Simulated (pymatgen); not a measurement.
# What a change of the lattice constants does to the lines of EuCd

EuCd (space group Pm3̄m, No. 221), a = 3.917 Å (computed by DFT). Kinematic patterns for Co Kα₁ radiation (1.7890 Å), computed for this cell and for copies with all axes scaled by +0.5 % and +1.0 %.

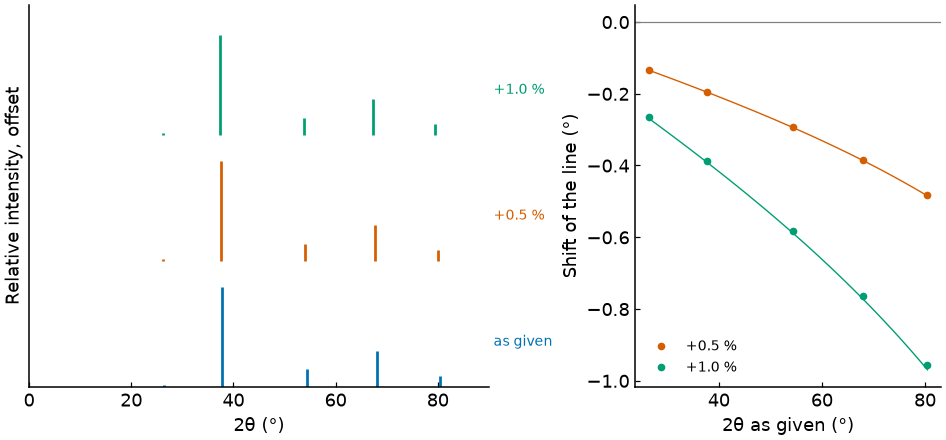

When every axis grows by 1.0 %, (100) at 26.40° moves by −0.27° and (220) at 80.47° by −0.96°. Differentiating Bragg's law gives Δ(2θ) = −2 tan θ · Δd/d (the curves on the right), so the same strain shifts lines at high angles most. That's why lattice constants are best taken from them. Whether EuCd takes this structure at room conditions isn't tested here.

Run times and hardware (pymatgen, X-ray powder pattern, EuCd): 3 runs, 1.3 to 1.4 s each, on 1 thread of Arm Neoverse V2, shared host.
